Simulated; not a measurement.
# Hg: a listed cell, distorted in several ways

A set of self-consistent runs on Hg under random distortions, further strains and shifts, distortions that keep the symmetry, other functionals, to map its energy surface near the listed cell.

Program: an electronic-structure code. Level of theory: DFT PBE, scalar-relativistic, plane waves, PAW. These are calculated values, not measurements.

1 further run of the same task is left out (it didn't finish).

## Step 1: The structure to begin with

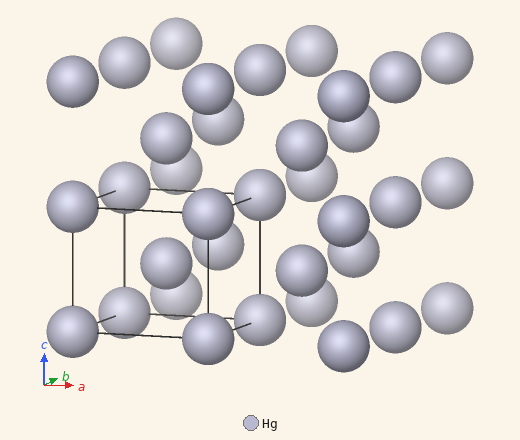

The starting structure, seen slightly off an axis (mercury light grey). 2×2×2 cells are drawn. Atoms on the faces are drawn again on the opposite ones. The cell drawn here is the conventional one.

As a file:

```cif
data_structure
_symmetry_space_group_name_H-M 'I4/mmm'
_symmetry_Int_Tables_number 139
_cell_length_a 4.1394
_cell_length_b 4.1394
_cell_length_c 3.6045
_cell_angle_alpha 90.000
_cell_angle_beta 90.000
_cell_angle_gamma 90.000
_cell_volume 61.76
loop_
_atom_site_label
_atom_site_type_symbol
_atom_site_symmetry_multiplicity
_atom_site_Wyckoff_symbol
_atom_site_fract_x
_atom_site_fract_y
_atom_site_fract_z
_atom_site_occupancy
Hg1 Hg 2 a 0.00000 0.00000 0.00000 1
```

The structure comes from the Materials Project (structure only).

## Step 2: A distortion that keeps the symmetry

What differs from the listed cell: strain xx, yy, zz, yz, xz, xy = +2.5, +2.5, -0.5, +0.0, +0.0, +0.0 %.

input.yaml

```yaml
crystal:
  lattice:
    - [-2.1223687377, 2.1223687377, 1.7940577261]
    - [2.1223687377, -2.1223687377, 1.7940577261]
    - [2.1223687377, 2.1223687377, -1.7940577261]
  atoms:
    - { symbol: Hg, position: [0.0, 0.0, 0.0] }
basis:
  ecutwfc: 420
kpoints:
  mp_grid: { grid: [16, 16, 16] }
hamiltonian:
  xc: pbe
scf:
  occupations: { method: gaussian, width: 0.1 }
output:
  forces: true
  stress: true
  eigenvalues: true
```

Launch:

```console
$ dft run input.yaml --threads 1 --pin off --max-ram 1331MiB --backend cpu --events-out ev --progress --plain --runs-dir out
```

Log, cut to the lines that bear on the results:

```text
Warning: RAYON_NUM_THREADS=1 ignored (pool sized by the plan → 1); use --threads N
[...]
Pseudopotentials: kind: paw
Pseudopotential: Hg, paw, valence charge 20, recommended cutoff 420 eV (normal), Hg.paw
Functional definition: PBE
[...]
Crystal: 1 atoms, lattice volume = 32.325 Å³
Basis set: ecut = 420 eV, 629 PW (Γ), exchange–correlation on 48×48×48 points (8 copies of the dense FFT grid, shifted against one another)
Bands: 14, of which v1, the nominal top of the filled ones, is band 10 counted from 1 (9 counted from 0)
Symmetry: 16 space group operations
Space group: I4/mmm (ITA 139), of the structure as read, at distance tolerance 3.2e-5 Å
k-points: 349 of 4096
[...]
SCF iter   1: F=—  HF=-13813.445508 eV  |F-HF|=—  |Δ(HF+E_count)|=         —  Δρ=1.27e-3  dr2=6.42e-4  ethr=1.77e-3  ⟨swp⟩=5.6  Hψ=25350  notcnv=0
[...]
SCF iter   6: F=-13813.445943 eV  HF=-13813.445943 eV  |F-HF|=1.72e-8  |Δ(HF+E_count)|=   2.09e-7  Δρ=6.96e-6  dr2=2.03e-8  ethr=5.00e-10  ⟨swp⟩=5.0  Hψ=20267  notcnv=0
[...]
SCF converged after 6 iterations
Free energy (F): -13813.445943 eV
[...]
E sigma→0 (E₀):  -13813.445575 eV
Entropy (-TS):   -0.000736 eV (-0.736 meV/atom)
Fermi energy:    9.417128 eV
[...]
--- Forces (eV/Å), atoms counted from 1 ---
  atom   1  Hg     0.00000000     0.00000000     0.00000000
[...]
--- Stress (GPa, compression-positive) ---
       -0.507635      -0.000000       0.000000
       -0.000000      -0.507635       0.000000
       -0.000000      -0.000000      -0.157432
  P = ⅓ Tr σ = -0.3909 GPa (-3.909 kbar)
--- Band table (eV; the first three rows and the last of 349) ---
  k-point 0: bands = ["-104.6483", "-53.0931", "-53.0931", "-53.0924", "2.6598", "3.0673", "3.3491", "3.3491", "3.4676", "3.7774", "20.5344", "20.5344", "23.3093", "23.8433"]
[...]
```

Wall time 2.8 s (1 thread of an x86-64 CPU, shared host); peak memory 0.46 GiB.

## Step 3: A random distortion, cell strained

Against the listed cell: strain xx, yy, zz, yz, xz, xy = -2.9, -2.2, -3.2, -2.0, +0.5, -0.1 %.

input.yaml

```yaml
crystal:
  lattice:
    - [-2.0034781559, 1.9905587901, 1.6926309331]
    - [2.0229064971, -2.0626491101, 1.7977300452]
    - [1.998055555, 2.0572265092, -1.7754187331]
  atoms:
    - { symbol: Hg, position: [0.0, 0.0, 0.0] }
basis:
  ecutwfc: 420
kpoints:
  mp_grid: { grid: [14, 14, 12] }
hamiltonian:
  xc: pbe
scf:
  occupations: { method: gaussian, width: 0.1 }
output:
  forces: true
  stress: true
  eigenvalues: true
```

Launch:

```console
$ dft run input.yaml --threads 1 --pin off --max-ram 1331MiB --backend cpu --events-out ev --progress --plain --runs-dir out
```

Log, cut to the lines that bear on the results:

```text
Warning: RAYON_NUM_THREADS=1 ignored (pool sized by the plan → 1); use --threads N
[...]
Pseudopotentials: kind: paw
Pseudopotential: Hg, paw, valence charge 20, recommended cutoff 420 eV (normal), Hg.paw
Functional definition: PBE
[...]
Crystal: 1 atoms, lattice volume = 28.392 Å³
Basis set: ecut = 420 eV, 551 PW (Γ), exchange–correlation on 48×48×48 points (8 copies of the dense FFT grid, shifted against one another)
Bands: 14, of which v1, the nominal top of the filled ones, is band 10 counted from 1 (9 counted from 0)
Symmetry: 2 space group operations
Space group: P-1 (ITA 2), of the structure as read, at distance tolerance 3.1e-5 Å
k-points: 1180 of 2352
[...]
SCF iter   1: F=—  HF=-13813.449264 eV  |F-HF|=—  |Δ(HF+E_count)|=         —  Δρ=1.12e-3  dr2=3.42e-4  ethr=1.77e-3  ⟨swp⟩=5.3  Hψ=84815  notcnv=0
[...]
SCF iter   6: F=-13813.449641 eV  HF=-13813.449641 eV  |F-HF|=4.25e-9  |Δ(HF+E_count)|=   1.02e-7  Δρ=3.95e-6  dr2=4.08e-9  ethr=4.02e-10  ⟨swp⟩=2.0  Hψ=56843  notcnv=0
[...]
SCF converged after 6 iterations
Free energy (F): -13813.449641 eV
[...]
E sigma→0 (E₀):  -13813.449073 eV
Entropy (-TS):   -0.001135 eV (-1.135 meV/atom)
Fermi energy:    11.381592 eV
[...]
--- Forces (eV/Å), atoms counted from 1 ---
  atom   1  Hg     0.00000000     0.00000000     0.00000000
[...]
--- Stress (GPa, compression-positive) ---
        0.276351       0.002430      -0.015941
        0.002430       0.205213       0.160936
       -0.015941       0.160936       0.729343
  P = ⅓ Tr σ = 0.4036 GPa (4.036 kbar)
--- Band table (eV; the first three rows and the last of 1180) ---
  k-point 0: bands = ["-102.8750", "-51.3147", "-51.3141", "-51.3138", "3.8260", "4.7173", "5.0386", "5.0803", "5.3059", "5.6496", "23.5972", "23.6817", "25.7200", "26.4031"]
[...]
```

Wall time 8.1 s (1 thread of an x86-64 CPU, shared host); peak memory 0.7 GiB.

## Step 4: Functional and cell changed: PBEsol

Against the listed cell: strain xx, yy, zz, yz, xz, xy = +2.4, +2.4, +2.4, +0.0, +0.0, +0.0 %.

input.yaml

```yaml
crystal:
  lattice:
    - [-2.1191193166, 2.1191193166, 1.845295921]
    - [2.1191193166, -2.1191193166, 1.845295921]
    - [2.1191193166, 2.1191193166, -1.845295921]
  atoms:
    - { symbol: Hg, position: [0.0, 0.0, 0.0] }
basis:
  ecutwfc: 420
kpoints:
  mp_grid: { grid: [16, 16, 16] }
hamiltonian:
  xc: pbesol
scf:
  occupations: { method: gaussian, width: 0.1 }
output:
  forces: true
  stress: true
  eigenvalues: true
  populations: true
```

Launch:

```console
$ dft run input.yaml --threads 1 --pin off --max-ram 1331MiB --backend cpu --events-out ev --progress --plain --runs-dir out
```

Log, cut to the lines that bear on the results:

```text
Warning: RAYON_NUM_THREADS=1 ignored (pool sized by the plan → 1); use --threads N
[...]
Pseudopotentials: kind: paw
Pseudopotential: Hg, paw, valence charge 20, recommended cutoff 420 eV (normal), Hg.paw
Functional definition: PBEsol
[...]
Crystal: 1 atoms, lattice volume = 33.146 Å³
Basis set: ecut = 420 eV, 655 PW (Γ), exchange–correlation on 48×48×48 points (8 copies of the dense FFT grid, shifted against one another)
Bands: 14, of which v1, the nominal top of the filled ones, is band 10 counted from 1 (9 counted from 0)
Symmetry: 16 space group operations
Space group: I4/mmm (ITA 139), of the structure as read, at distance tolerance 3.2e-5 Å
k-points: 349 of 4096
[...]
SCF iter   1: F=—  HF=-13667.850752 eV  |F-HF|=—  |Δ(HF+E_count)|=         —  Δρ=1.92e-3  dr2=1.03e-3  ethr=1.77e-3  ⟨swp⟩=5.6  Hψ=25235  notcnv=0
[...]
SCF iter   6: F=-13667.850796 eV  HF=-13667.850796 eV  |F-HF|=1.17e-9  |Δ(HF+E_count)|=   8.27e-9  Δρ=2.59e-6  dr2=3.09e-9  ethr=3.63e-10  ⟨swp⟩=2.3  Hψ=17693  notcnv=0
[...]
SCF converged after 6 iterations
Free energy (F): -13667.850796 eV
[...]
E sigma→0 (E₀):  -13667.850458 eV
Entropy (-TS):   -0.000675 eV (-0.675 meV/atom)
Fermi energy:    8.905501 eV
[...]
--- Forces (eV/Å), atoms counted from 1 ---
  atom   1  Hg     0.00000000     0.00000000     0.00000000
[...]
--- Stress (GPa, compression-positive) ---
       -2.984488      -0.000000       0.000000
       -0.000000      -2.984488      -0.000000
        0.000000       0.000000      -2.985248
  P = ⅓ Tr σ = -2.9847 GPa (-29.847 kbar)
--- Band table (eV; the first three rows and the last of 349) ---
  k-point 0: bands = ["-105.1812", "-53.5690", "-53.5690", "-53.5689", "2.2316", "2.6449", "2.8632", "2.8632", "3.0561", "3.2947", "20.1054", "20.1054", "22.1833", "22.8878"]
[...]
--- Löwdin populations: 1 site ---
  site symbol       q [e]
     0     Hg     19.8932
  spilling = 0.005339 (of n_electrons = 20.000000)
```

It took 3.6 s on 1 thread of an x86-64 CPU, shared host; peak memory 0.45 GiB.

Site by site:

```csv
atom,Löwdin electrons
Hg1,19.89
```

## Step 5: Functional and cell changed: PBEsol

The change: strain xx, yy, zz, yz, xz, xy = +1.1, +1.1, +1.1, +0.0, +0.0, +0.0 %.

input.yaml

```yaml
crystal:
  lattice:
    - [-2.0931860382, 2.0931860382, 1.8227136283]
    - [2.0931860382, -2.0931860382, 1.8227136283]
    - [2.0931860382, 2.0931860382, -1.8227136283]
  atoms:
    - { symbol: Hg, position: [0.0, 0.0, 0.0] }
basis:
  ecutwfc: 420
kpoints:
  mp_grid: { grid: [16, 16, 16] }
hamiltonian:
  xc: pbesol
scf:
  occupations: { method: gaussian, width: 0.1 }
output:
  forces: true
  stress: true
  eigenvalues: true
```

Launch:

```console
$ dft run input.yaml --threads 1 --pin off --max-ram 1331MiB --backend cpu --events-out ev --progress --plain --runs-dir out
```

Log, cut to the lines that bear on the results:

```text
Warning: RAYON_NUM_THREADS=1 ignored (pool sized by the plan → 1); use --threads N
[...]
Pseudopotentials: kind: paw
Pseudopotential: Hg, paw, valence charge 20, recommended cutoff 420 eV (normal), Hg.paw
Functional definition: PBEsol
[...]
Crystal: 1 atoms, lattice volume = 31.944 Å³
Basis set: ecut = 420 eV, 619 PW (Γ), exchange–correlation on 48×48×48 points (8 copies of the dense FFT grid, shifted against one another)
Bands: 14, of which v1, the nominal top of the filled ones, is band 10 counted from 1 (9 counted from 0)
Symmetry: 16 space group operations
Space group: I4/mmm (ITA 139), of the structure as read, at distance tolerance 3.2e-5 Å
k-points: 349 of 4096
[...]
SCF iter   1: F=—  HF=-13667.873859 eV  |F-HF|=—  |Δ(HF+E_count)|=         —  Δρ=2.11e-3  dr2=1.33e-3  ethr=1.77e-3  ⟨swp⟩=5.5  Hψ=25180  notcnv=0
[...]
SCF iter   6: F=-13667.873767 eV  HF=-13667.873767 eV  |F-HF|=2.20e-10  |Δ(HF+E_count)|=   5.22e-9  Δρ=3.91e-6  dr2=5.02e-9  ethr=5.00e-10  ⟨swp⟩=4.1  Hψ=15813  notcnv=0
[...]
SCF converged after 6 iterations
Free energy (F): -13667.873767 eV
[...]
E sigma→0 (E₀):  -13667.873317 eV
Entropy (-TS):   -0.000898 eV (-0.898 meV/atom)
Fermi energy:    9.422946 eV
[...]
--- Forces (eV/Å), atoms counted from 1 ---
  atom   1  Hg     0.00000000     0.00000000     0.00000000
[...]
--- Stress (GPa, compression-positive) ---
       -3.179427       0.000000       0.000000
        0.000000      -3.179427      -0.000000
       -0.000000       0.000000      -3.063568
  P = ⅓ Tr σ = -3.1408 GPa (-31.408 kbar)
--- Band table (eV; the first three rows and the last of 349) ---
  k-point 0: bands = ["-104.7142", "-53.1005", "-53.1004", "-53.1004", "2.5340", "3.0837", "3.3204", "3.3204", "3.5276", "3.7878", "20.8864", "20.8864", "23.1462", "23.6027"]
[...]
```

Wall time 2.5 s (1 thread of an x86-64 CPU, shared host); peak memory 0.46 GiB.

## Step 6: A change within the space group

The change: strain xx, yy, zz, yz, xz, xy = +0.4, +0.4, +9.4, +0.0, +0.0, +0.0 %.

input.yaml

```yaml
crystal:
  lattice:
    - [-2.0781807495, 2.0781807495, 1.9718504778]
    - [2.0781807495, -2.0781807495, 1.9718504778]
    - [2.0781807495, 2.0781807495, -1.9718504778]
  atoms:
    - { symbol: Hg, position: [0.0, 0.0, 0.0] }
basis:
  ecutwfc: 420
kpoints:
  mp_grid: { grid: [16, 16, 16] }
hamiltonian:
  xc: pbe
scf:
  occupations: { method: gaussian, width: 0.1 }
output:
  forces: true
  stress: true
  eigenvalues: true
  populations: true
```

Launch:

```console
$ dft run input.yaml --threads 1 --pin off --max-ram 1331MiB --backend cpu --events-out ev --progress --plain --runs-dir out
```

Log, cut to the lines that bear on the results:

```text
Warning: RAYON_NUM_THREADS=1 ignored (pool sized by the plan → 1); use --threads N
[...]
Pseudopotentials: kind: paw
Pseudopotential: Hg, paw, valence charge 20, recommended cutoff 420 eV (normal), Hg.paw
Functional definition: PBE
[...]
Crystal: 1 atoms, lattice volume = 34.064 Å³
Basis set: ecut = 420 eV, 659 PW (Γ), exchange–correlation on 48×48×48 points (8 copies of the dense FFT grid, shifted against one another)
Bands: 14, of which v1, the nominal top of the filled ones, is band 10 counted from 1 (9 counted from 0)
Symmetry: 16 space group operations
Space group: I4/mmm (ITA 139), of the structure as read, at distance tolerance 3.2e-5 Å
k-points: 349 of 4096
[...]
SCF iter   1: F=—  HF=-13813.441547 eV  |F-HF|=—  |Δ(HF+E_count)|=         —  Δρ=1.26e-3  dr2=7.80e-4  ethr=1.77e-3  ⟨swp⟩=5.7  Hψ=25369  notcnv=0
[...]
SCF iter   6: F=-13813.441915 eV  HF=-13813.441915 eV  |F-HF|=2.09e-9  |Δ(HF+E_count)|=   9.62e-8  Δρ=2.56e-6  dr2=2.12e-9  ethr=1.87e-10  ⟨swp⟩=2.4  Hψ=16983  notcnv=0
[...]
SCF converged after 6 iterations
Free energy (F): -13813.441915 eV
[...]
E sigma→0 (E₀):  -13813.441532 eV
Entropy (-TS):   -0.000766 eV (-0.766 meV/atom)
Fermi energy:    8.899517 eV
[...]
--- Forces (eV/Å), atoms counted from 1 ---
  atom   1  Hg     0.00000000     0.00000000     0.00000000
[...]
--- Stress (GPa, compression-positive) ---
       -0.561545       0.000000       0.000000
        0.000000      -0.561545      -0.000000
        0.000000       0.000000      -0.585562
  P = ⅓ Tr σ = -0.5696 GPa (-5.696 kbar)
--- Band table (eV; the first three rows and the last of 349) ---
  k-point 0: bands = ["-105.3021", "-53.7486", "-53.7485", "-53.7485", "2.2513", "2.5387", "2.6111", "2.6111", "2.9642", "3.0410", "20.4548", "20.4548", "21.0050", "22.2742"]
[...]
--- Löwdin populations: 1 site ---
  site symbol       q [e]
     0     Hg     19.9090
  spilling = 0.004549 (of n_electrons = 20.000000)
```

Wall time 3.7 s (1 thread of an x86-64 CPU, shared host); peak memory 0.46 GiB.

Per atom:

| atom | Löwdin electrons |
| --- | --- |
| Hg1 | 19.91 |

## Step 7: Changing settings: mp_grid.grid [20, 20, 20]

input.yaml: that of step 6 with these lines changed.

```diff
@@ -10,3 +10,3 @@
 kpoints:
-  mp_grid: { grid: [16, 16, 16] }
+  mp_grid: { grid: [20, 20, 20] }
 hamiltonian:
@@ -17,4 +17,3 @@
   forces: true
+  eigenvalues: true
   stress: true
-  eigenvalues: true
-  populations: true
```

Launch:

```console
$ dft run input.yaml --threads 1 --pin off --max-ram 1331MiB --backend cpu --events-out ev --progress --plain --runs-dir out
```

Log, cut to the lines that bear on the results:

```text
Warning: RAYON_NUM_THREADS=1 ignored (pool sized by the plan → 1); use --threads N
[...]
Pseudopotentials: kind: paw
Pseudopotential: Hg, paw, valence charge 20, recommended cutoff 420 eV (normal), Hg.paw
Functional definition: PBE
[...]
Crystal: 1 atoms, lattice volume = 34.064 Å³
Basis set: ecut = 420 eV, 659 PW (Γ), exchange–correlation on 48×48×48 points (8 copies of the dense FFT grid, shifted against one another)
Bands: 14, of which v1, the nominal top of the filled ones, is band 10 counted from 1 (9 counted from 0)
Symmetry: 16 space group operations
Space group: I4/mmm (ITA 139), of the structure as read, at distance tolerance 3.2e-5 Å
k-points: 641 of 8000
[...]
SCF iter   1: F=—  HF=-13813.441814 eV  |F-HF|=—  |Δ(HF+E_count)|=         —  Δρ=1.21e-3  dr2=7.21e-4  ethr=1.77e-3  ⟨swp⟩=5.7  Hψ=46639  notcnv=0
[...]
SCF iter   6: F=-13813.442183 eV  HF=-13813.442183 eV  |F-HF|=1.68e-9  |Δ(HF+E_count)|=   8.89e-8  Δρ=2.49e-6  dr2=1.88e-9  ethr=1.62e-10  ⟨swp⟩=2.4  Hψ=31119  notcnv=0
[...]
SCF converged after 6 iterations
Free energy (F): -13813.442183 eV
[...]
E sigma→0 (E₀):  -13813.441850 eV
Entropy (-TS):   -0.000666 eV (-0.666 meV/atom)
Fermi energy:    8.898308 eV
[...]
--- Forces (eV/Å), atoms counted from 1 ---
  atom   1  Hg    -0.00000000     0.00000000    -0.00000000
[...]
--- Stress (GPa, compression-positive) ---
       -0.609612       0.000000       0.000000
        0.000000      -0.609612       0.000000
       -0.000000      -0.000000      -0.622321
  P = ⅓ Tr σ = -0.6138 GPa (-6.138 kbar)
--- Band table (eV; the first three rows and the last of 641) ---
  k-point 0: bands = ["-105.3038", "-53.7504", "-53.7501", "-53.7501", "2.2506", "2.5373", "2.6097", "2.6097", "2.9626", "3.0396", "20.4544", "20.4544", "21.0043", "22.2734"]
[...]
```

Wall time 5 s (1 thread of an x86-64 CPU, shared host); peak memory 0.54 GiB.

| run | ending | energy change | pressure (GPa) | gap (eV) | force (eV/Å) | cycles | time |
| --- | --- | --- | --- | --- | --- | --- | --- |
| step 6 | converged | 0 | -0.6 | 0.00 | 0.00 | 6 | 3.7 s |
| variant | converged | -0.3 meV/atom | -0.6 | 0.00 | 0.00 | 6 | 5 s |

Changing the k-point mesh hardly moves the energy: -0.3 meV/atom.

## Step 8: Another functional, on a distorted cell: LDA

The change: strain xx, yy, zz, yz, xz, xy = +4.3, +4.3, +4.3, +0.0, +0.0, +0.0 %.

input.yaml

```yaml
crystal:
  lattice:
    - [-2.1594369752, 2.1594369752, 1.8804039069]
    - [2.1594369752, -2.1594369752, 1.8804039069]
    - [2.1594369752, 2.1594369752, -1.8804039069]
  atoms:
    - { symbol: Hg, position: [0.0, 0.0, 0.0] }
basis:
  ecutwfc: 420
kpoints:
  mp_grid: { grid: [16, 16, 16] }
hamiltonian:
  xc: lda
scf:
  occupations: { method: gaussian, width: 0.1 }
output:
  forces: true
  stress: true
  eigenvalues: true
```

Launch:

```console
$ dft run input.yaml --threads 1 --pin off --max-ram 1331MiB --backend cpu --events-out ev --progress --plain --runs-dir out
```

Log, cut to the lines that bear on the results:

```text
Warning: RAYON_NUM_THREADS=1 ignored (pool sized by the plan → 1); use --threads N
[...]
Pseudopotentials: kind: paw
Pseudopotential: Hg, paw, valence charge 20, recommended cutoff 420 eV (normal), Hg.paw
Functional definition: SPW92
[...]
Crystal: 1 atoms, lattice volume = 35.075 Å³
Basis set: ecut = 420 eV, 679 PW (Γ)
Bands: 14, of which v1, the nominal top of the filled ones, is band 10 counted from 1 (9 counted from 0)
Symmetry: 16 space group operations
Space group: I4/mmm (ITA 139), of the structure as read, at distance tolerance 3.3e-5 Å
k-points: 349 of 4096
[...]
SCF iter   1: F=—  HF=-13522.090573 eV  |F-HF|=—  |Δ(HF+E_count)|=         —  Δρ=3.59e-3  dr2=2.82e-3  ethr=1.77e-3  ⟨swp⟩=5.7  Hψ=25379  notcnv=0
[...]
SCF iter   6: F=-13522.089952 eV  HF=-13522.089952 eV  |F-HF|=1.51e-10  |Δ(HF+E_count)|=   9.94e-9  Δρ=2.32e-6  dr2=2.10e-9  ethr=1.52e-10  ⟨swp⟩=2.4  Hψ=17754  notcnv=0
[...]
SCF converged after 6 iterations
Free energy (F): -13522.089952 eV
[...]
E sigma→0 (E₀):  -13522.089670 eV
Entropy (-TS):   -0.000564 eV (-0.564 meV/atom)
Fermi energy:    7.943033 eV
[...]
--- Forces (eV/Å), atoms counted from 1 ---
  atom   1  Hg     0.00000000     0.00000000     0.00000000
[...]
--- Stress (GPa, compression-positive) ---
       -4.027535       0.000000      -0.000000
        0.000000      -4.027535      -0.000000
        0.000000       0.000000      -4.150510
  P = ⅓ Tr σ = -4.0685 GPa (-40.685 kbar)
--- Band table (eV; the first three rows and the last of 349) ---
  k-point 0: bands = ["-106.2176", "-54.5069", "-54.5069", "-54.5062", "1.5170", "1.7900", "1.9845", "1.9845", "2.1593", "2.3708", "18.6489", "18.6489", "20.4600", "21.6218"]
[...]
```

It took 2.8 s on 1 thread of an x86-64 CPU, shared host; peak memory 0.47 GiB.

## Step 9: The same system, input altered

input.yaml: that of step 8 with these lines changed.

```diff
@@ -13,7 +13,9 @@
   xc: lda
+  hubbard: { sites: [{ species: Hg, l: f, u_eff: 30.0 }] }
 scf:
   occupations: { method: gaussian, width: 0.1 }
+  max_iter: 80
 output:
   forces: true
+  eigenvalues: true
   stress: true
-  eigenvalues: true
```

Launch:

```console
$ dft run input.yaml --threads 1 --pin off --max-ram 1331MiB --backend cpu --events-out ev --progress --plain --runs-dir out
```

Log:

```text
Error: inconsistent input (hamiltonian.hubbard.sites[].l, hamiltonian.hubbard.sites[].shell): hamiltonian.hubbard: the Hg pseudopotential carries no l=3 pseudo-atomic shell — pick an l its table provides
```

Wall time 0.11 s (1 thread, shared host); peak memory 0.1 GiB.

## Step 10: Reading the log

The run ended at the input check. The line that matters: «inconsistent input (hamiltonian.hubbard.sites[].l, hamiltonian.hubbard.sites[].shell): hamiltonian.hubbard: the Hg pseudopotential carries no l=3 pseudo-atomic shell — pick an l its table provides»

Look at the input: hamiltonian.hubbard.sites is [{species: Hg, l: f, u_eff: 30.0}]. The Hubbard term names a species or shell that the system's potentials don't have.

The cure: delete hamiltonian.hubbard.sites.

## Step 11: All points side by side

| step | case | energy (meV/atom) | pressure (GPa) | largest force (eV/Å) | gap on the mesh (eV) |
| --- | --- | --- | --- | --- | --- |
| 2 | a distortion that keeps the symmetry | +0.0 | -0.4 | 0.00 | 0.00 |
| 3 | a random distortion, cell strained | -3.5* | 0.4 | 0.00 | 0.00 |
| 4 | functional and cell changed: PBEsol | n/a | -3.0 | 0.00 | 0.00 |
| 5 | functional and cell changed: PBEsol | n/a | -3.1 | 0.00 | 0.00 |
| 6 | a change within the space group | +4.0 | -0.6 | 0.00 | 0.00 |
| 8 | another functional, on a distorted cell: LDA | n/a | -4.1 | 0.00 | 0.00 |

Energies are counted from step 2, with the smearing taken to zero; a star marks another k mesh, which can shift energies by itself, so starred rows don't rank against the others. Other atoms or functionals have another zero of energy (n/a). A gap of 0.00 means none on the mesh at this level.

In words: With one atom in the cell, moving it shifts the whole crystal, so no force arises from that. The distorted cells of the listed formula and level show no gap on the mesh. The runs treat Hg without spin-orbit coupling.
